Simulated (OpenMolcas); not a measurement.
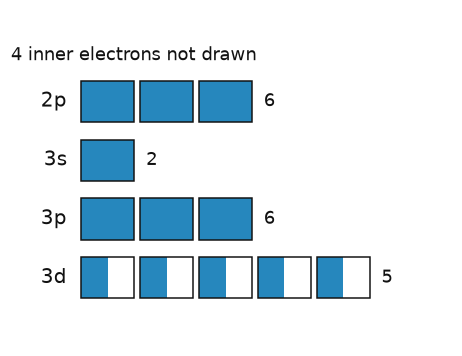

The outer shells of the leading configuration of the lowest level: a box for each of the 2l + 1 orbitals, shaded by the share of the shell that is filled, with the electron count at the right.

Run report: Mn²⁺, multiconfigurational calculation (part 1 of 2)

System: Mn²⁺, among 2 point charges of −2.5 e at 2.01 Å, linear (D∞h), whose field is part of the energies.
Method: state-averaged CASSCF, active space 5 electrons in the shell 3d, basis ANO-RCC-VDZP, DKH2 scalar Hamiltonian, spin-orbit coupling by RASSI with atomic mean-field integrals (OpenMolcas).

Input file:
```
&GATEWAY
Coord
1

Mn 0.0 0.0 0.0
Basis=ANO-RCC-VDZP
Group=XYZ
NoMove
AngMom=0.0 0.0 0.0
AMFI
XField
1 Angstrom 0
0.000000 0.000000 2.010000 -2.500000
&SEWARD
&RASSCF
FileOrb=start.orb
Symmetry=1
Spin=6
nActEl=5 0 0
Inactive=3 6
Ras2=5 0
CIRoot=1 1 1
SDav=1
CIMx=300
Iter=120 100
PrWF=0.3
OrbListing=Nothing
MaxOrb=0
>>> COPY $Project.JobIph JOB001
&RASSCF
FileOrb=start.orb
Symmetry=1
Spin=4
nActEl=5 0 0
Inactive=3 6
Ras2=5 0
CIRoot=24 24 1
SDav=24
CIMx=300
Iter=120 100
PrWF=0.3
OrbListing=Nothing
MaxOrb=0
>>> COPY $Project.JobIph JOB002
&RASSCF
FileOrb=start.orb
Symmetry=1
Spin=2
nActEl=5 0 0
Inactive=3 6
Ras2=5 0
CIRoot=75 75 1
SDav=75
CIMx=300
Iter=120 100
PrWF=0.3
OrbListing=Nothing
MaxOrb=0
>>> COPY $Project.JobIph JOB003
&RASSI
NrOfJobIphs=3 1 24 75
1
1 2 3 4 5 6 7 8 9 10 11 12 13 14 15 16 17 18 19 20 21 22 23 24
1 2 3 4 5 6 7 8 9 10 11 12 13 14 15 16 17 18 19 20 21 22 23 24 25 26 27
28 29 30 31 32 33 34 35 36 37 38 39 40 41 42 43 44 45 46 47 48 49 50 51
52 53 54 55 56 57 58 59 60 61 62 63 64 65 66 67 68 69 70 71 72 73 74 75
IphNames
JOB001
JOB002
JOB003
EJob
SpinOrbit
DIPRint=1.0
SOCoupling=1000.0
Subsets=2
Property=9
'ANGMOM' 1 'ANGMOM' 2 'ANGMOM' 3 'MLTPL  1' 1 'MLTPL  1' 2 'MLTPL  1' 3
'AMFI' 1 'AMFI' 2 'AMFI' 3
SOProperty=3
'ANGMOM' 1 'ANGMOM' 2 'ANGMOM' 3
```

The file start.orb holds starting orbitals from an earlier step. A driver script formed the levels outside the program, from RASSI's spin-orbit matrix and the active-space energies, averaged over the components of each term or state.

Run as:
```bash
OMP_NUM_THREADS=1 MOLCAS_MEM=1689 MOLCAS_PROJECT=a pymolcas a.inp > a.log  # once for each step of the input, in one work folder
```

The program's output (extracts):
```
--- SEWARD ---
Basis set label: MN.ANO-RCC...5S4P2D1F.

      Electronic valence basis set:
      ------------------
      Associated Effective Charge  25.000000 au
      Associated Actual Charge     25.000000 au
      Nuclear Model: Point charge

      Shell  nPrim  nBasis  Cartesian Spherical Contaminant
         s      21       5        X
         p      15       4        X
         d      10       2                 X
         f       6       1                 X
                  Relativistic Douglas-Kroll-Hess integrals:
                    - DKH order of Hamiltonian: 2
                    - DKH order of Properties : 0
                  Atomic mean-field integrals
--- RASSCF ---
Wave function specifications:
      -----------------------------

      Number of closed shell electrons          18
      Number of electrons in active shells       5
      Max number of holes in RAS1 space          0
      Max nr of electrons in RAS3 space          0
      Number of inactive orbitals                9
      Number of active orbitals                  5
      Number of secondary orbitals              20
      Spin quantum number                      2.5
      State symmetry                             1
Orbital specifications:
      -----------------------

      Symmetry species                           1   2
                                                ag  au
      Frozen orbitals                            0   0
      Inactive orbitals                          3   6
      Active orbitals                            5   0
      RAS1 orbitals                              0   0
      RAS2 orbitals                              5   0
      RAS3 orbitals                              0   0
      Secondary orbitals                         7  13
      Deleted orbitals                           0   0
      Number of basis functions                 15  19
      Number of CSFs                             1
      Number of root(s) required                 1
      Iter CI   SX   CI       RASSCF       Energy    max ROT     max BLB   max BLB  Level Ln srch  Step   QN
          iter iter root      energy       change     param      element    value   shift minimum  type update
 Nr of preliminary CI iterations:   1
      Total energies have been shifted. Add                -1000.00 au
        1   1    7    1  -159.21277328    0.00E+00  -1.34E-01*   6  13 1  1.73E-01*  0.29   0.00    SX    NO
        2   1    7    1  -159.25870572   -4.59E-02*  8.54E-02    4  10 2  9.47E-02*  0.34   0.00    SX    NO
        3   1    7    1  -159.26711937   -8.41E-03* -2.30E-02    6  12 2 -5.07E-02*  0.25   0.00    SX    NO
        4   1    7    1  -159.26940086   -2.28E-03*  3.01E-02    4  10 2  2.52E-02*  0.28   0.00    SX    NO
        5   1    7    1  -159.27017728   -7.76E-04*  7.38E-03    6  12 2 -1.96E-02*  0.25   0.75    QN   YES
        6   1    6    1  -159.27053939   -3.62E-04*  3.95E-03    6  12 2 -4.98E-03*  0.25   1.54    LS   YES
        7   1    6    1  -159.27059019   -5.08E-05* -9.42E-03    6  13 1 -3.76E-03*  0.26   1.01    QN   YES
        8   1    6    1  -159.27064345   -5.33E-05* -4.27E-03    6  13 1 -1.43E-03*  0.25   1.46    LS   YES
        9   1    6    1  -159.27064926   -5.81E-06* -2.67E-04    6  13 1 -3.73E-04*  0.25   1.01    QN   YES
       10   1    5    1  -159.27064965   -3.86E-07* -8.39E-05    6  13 1 -9.14E-05   0.25   1.36    QN   YES
       11   1    4    1  -159.27064968   -3.09E-08* -3.09E-06    6  13 1  4.56E-06   0.25   1.01    QN   YES
       12   1    3    1  -159.27064968   -8.69E-11  -1.28E-06    6  13 1  1.49E-06   0.25   1.34    QN   YES
      Convergence after 12 iterations
       13   1    3    1  -159.27064968   -9.32E-12  -1.28E-06    6  12 2 -1.81E-07   0.25   1.34    QN   YES
      Natural orbitals and occupation numbers for root  1
      sym 1:   1.000000   1.000000   1.000000   1.000000   1.000000
::    RASSCF root number  1 Total energy:  -1159.27064968
--- RASSCF ---
Wave function specifications:
      -----------------------------

      Number of closed shell electrons          18
      Number of electrons in active shells       5
      Max number of holes in RAS1 space          0
      Max nr of electrons in RAS3 space          0
      Number of inactive orbitals                9
      Number of active orbitals                  5
      Number of secondary orbitals              20
      Spin quantum number                      1.5
      State symmetry                             1
Orbital specifications:
      -----------------------

      Symmetry species                           1   2
                                                ag  au
      Frozen orbitals                            0   0
      Inactive orbitals                          3   6
      Active orbitals                            5   0
      RAS1 orbitals                              0   0
      RAS2 orbitals                              5   0
      RAS3 orbitals                              0   0
      Secondary orbitals                         7  13
      Deleted orbitals                           0   0
      Number of basis functions                 15  19
      Number of CSFs                            24
      Number of root(s) required                24
      Iter CI   SX   CI       RASSCF       Energy    max ROT     max BLB   max BLB  Level Ln srch  Step   QN
          iter iter root      energy       change     param      element    value   shift minimum  type update
 Nr of preliminary CI iterations:   1
      Total energies have been shifted. Add                -1000.00 au
        1   1    6    0  -159.09010383    0.00E+00  -2.97E-02    5  12 1 -2.58E-02*  0.24   0.00    SX    NO
        2   1    7    0  -159.09143421   -1.33E-03* -8.28E-03    6  12 2 -3.01E-02*  0.21   0.00    SX    NO
        3   1    6    0  -159.09170847   -2.74E-04*  1.12E-02    4  11 2  1.37E-02*  0.22   0.00    SX    NO
        4   1    6    0  -159.09182353   -1.15E-04*  4.32E-03    6  12 2 -1.17E-02*  0.21   0.00    SX    NO
        5   1    6    0  -159.09187515   -5.16E-05*  1.74E-03    4  11 2  7.50E-03*  0.22   0.59    LS   YES
        6   1    5    0  -159.09192090   -4.57E-05*  1.52E-03    6   9 1  7.18E-04*  0.21   1.01    QN   YES
        7   1    5    0  -159.09192355   -2.65E-06*  2.03E-03    6   9 1  4.08E-04*  0.21   2.34    LS   YES
        8   1    5    0  -159.09192485   -1.30E-06* -7.79E-05    5  12 1  1.24E-04*  0.21   1.00    QN   YES
        9   1    4    0  -159.09192489   -3.87E-08* -2.08E-05    4  11 2  3.89E-05   0.21   1.26    QN   YES
       10   1    3    0  -159.09192489   -2.27E-09  -8.58E-07    4   8 2 -1.58E-06   0.21   1.01    QN   YES
      Convergence after 10 iterations
       11   1    3    0  -159.09192489   -2.05E-12  -8.58E-07    6  13 1 -1.56E-07   0.21   1.01    QN   YES
      Natural orbitals and occupation numbers for root  1
      sym 1:   1.734163   1.000000   0.265837   1.000000   1.000000
      Natural orbitals and occupation numbers for root  2
      sym 1:   1.000000   1.000000   0.265837   1.000000   1.734163
      Natural orbitals and occupation numbers for root  3
      sym 1:   1.359207   0.640793   1.000000   0.640793   1.359207
::    RASSCF root number  1 Total energy:  -1159.15222812
::    RASSCF root number  2 Total energy:  -1159.15222812
::    RASSCF root number  3 Total energy:  -1159.14871539
::    RASSCF root number  4 Total energy:  -1159.14871539
::    RASSCF root number  5 Total energy:  -1159.14233078
::    RASSCF root number  6 Total energy:  -1159.14233078
::    RASSCF root number  7 Total energy:  -1159.13213883
::    RASSCF root number  8 Total energy:  -1159.13053526
::    RASSCF root number  9 Total energy:  -1159.13053526
::    RASSCF root number 10 Total energy:  -1159.12398592
::    RASSCF root number 11 Total energy:  -1159.12398592
::    RASSCF root number 12 Total energy:  -1159.10824043
::    RASSCF root number 13 Total energy:  -1159.10600390
::    RASSCF root number 14 Total energy:  -1159.10600390
::    RASSCF root number 15 Total energy:  -1159.09749602
::    RASSCF root number 16 Total energy:  -1159.08119075
::    RASSCF root number 17 Total energy:  -1159.08119075
::    RASSCF root number 18 Total energy:  -1159.02762723
::    RASSCF root number 19 Total energy:  -1159.01360054
::    RASSCF root number 20 Total energy:  -1159.01360054
::    RASSCF root number 21 Total energy:  -1159.01239726
::    RASSCF root number 22 Total energy:  -1159.01239726
::    RASSCF root number 23 Total energy:  -1159.00935947
::    RASSCF root number 24 Total energy:  -1159.00935947
--- RASSCF ---
Wave function specifications:
      -----------------------------

      Number of closed shell electrons          18
      Number of electrons in active shells       5
      Max number of holes in RAS1 space          0
      Max nr of electrons in RAS3 space          0
      Number of inactive orbitals                9
      Number of active orbitals                  5
      Number of secondary orbitals              20
      Spin quantum number                      0.5
      State symmetry                             1
Orbital specifications:
      -----------------------

      Symmetry species                           1   2
                                                ag  au
      Frozen orbitals                            0   0
      Inactive orbitals                          3   6
      Active orbitals                            5   0
      RAS1 orbitals                              0   0
      RAS2 orbitals                              5   0
      RAS3 orbitals                              0   0
      Secondary orbitals                         7  13
      Deleted orbitals                           0   0
      Number of basis functions                 15  19
      Number of CSFs                            75
      Number of root(s) required                75
      Iter CI   SX   CI       RASSCF       Energy    max ROT     max BLB   max BLB  Level Ln srch  Step   QN
          iter iter root      energy       change     param      element    value   shift minimum  type update
 Nr of preliminary CI iterations:   1
      Total energies have been shifted. Add                -1000.00 au
        1   1    7    0  -158.98575782    0.00E+00  -1.26E-02    5  12 1 -1.22E-02*  0.20   0.00    SX    NO
        2   1    7    0  -158.98618849   -4.31E-04*  5.36E-03    5  10 2 -1.84E-02*  0.18   0.00    SX    NO
        3   1    7    0  -158.98627988   -9.14E-05*  5.08E-03    5  10 2  9.57E-03*  0.19   0.00    SX    NO
        4   1    7    0  -158.98632378   -4.39E-05*  3.09E-03    6  12 2 -8.22E-03*  0.18   0.00    SX    NO
        5   1    7    0  -158.98634643   -2.27E-05*  1.31E-03    5  10 2  5.79E-03*  0.19   0.57    LS   YES
        6   1    5    0  -158.98637441   -2.80E-05*  4.20E-04    6   9 1  2.00E-04*  0.19   1.01    QN   YES
        7   1    5    0  -158.98637481   -3.96E-07*  4.75E-04    6   9 1  1.06E-04*  0.19   2.13    LS   YES
        8   1    5    0  -158.98637496   -1.55E-07*  2.63E-05    5  12 1  4.37E-05   0.19   1.00    QN   YES
        9   1    4    0  -158.98637497   -7.49E-09   6.65E-06    5  10 2  1.61E-05   0.19   1.24    QN   YES
      Convergence after  9 iterations
       10   1    4    0  -158.98637497   -4.02E-10   6.65E-06    5  10 2  9.47E-07   0.19   1.24    QN   YES
      Natural orbitals and occupation numbers for root  1
      sym 1:   1.118438   0.636491   1.304290   0.636491   1.304290
      Natural orbitals and occupation numbers for root  2
      sym 1:   1.118438   0.636491   1.304290   0.636491   1.304290
      Natural orbitals and occupation numbers for root  3
      sym 1:   1.239797   1.000000   1.000000   0.520407   1.239797
::    RASSCF root number  1 Total energy:  -1159.08340586
::    RASSCF root number  2 Total energy:  -1159.08340586
::    RASSCF root number  3 Total energy:  -1159.08261050
::    RASSCF root number  4 Total energy:  -1159.08261050
::    RASSCF root number  5 Total energy:  -1159.08259723
::    RASSCF root number  6 Total energy:  -1159.08187094
::    RASSCF root number  7 Total energy:  -1159.08187094
::    RASSCF root number  8 Total energy:  -1159.07921754
::    RASSCF root number  9 Total energy:  -1159.07921754
::    RASSCF root number 10 Total energy:  -1159.06962090
::    RASSCF root number 11 Total energy:  -1159.06962090
::    RASSCF root number 12 Total energy:  -1159.06852573
::    RASSCF root number 13 Total energy:  -1159.06852573
::    RASSCF root number 14 Total energy:  -1159.06675078
::    RASSCF root number 15 Total energy:  -1159.06675078
::    RASSCF root number 16 Total energy:  -1159.06420688
::    RASSCF root number 17 Total energy:  -1159.06420688
::    RASSCF root number 18 Total energy:  -1159.06412048
::    RASSCF root number 19 Total energy:  -1159.06412048
::    RASSCF root number 20 Total energy:  -1159.06084567
::    RASSCF root number 21 Total energy:  -1159.05428220
::    RASSCF root number 22 Total energy:  -1159.05428220
::    RASSCF root number 23 Total energy:  -1159.05403485
::    RASSCF root number 24 Total energy:  -1159.05285552
::    RASSCF root number 25 Total energy:  -1159.05285552
::    RASSCF root number 26 Total energy:  -1159.04994490
::    RASSCF root number 27 Total energy:  -1159.04994490
::    RASSCF root number 28 Total energy:  -1159.04067639
::    RASSCF root number 29 Total energy:  -1159.04067639
::    RASSCF root number 30 Total energy:  -1159.03767087
```

(Continued in part 2.) Outcome of the run: converged.

Cost: the OpenMolcas run behind this needed 39 s of wall time on one thread of Arm Neoverse N1. The host was shared with other jobs, which can slow a run.
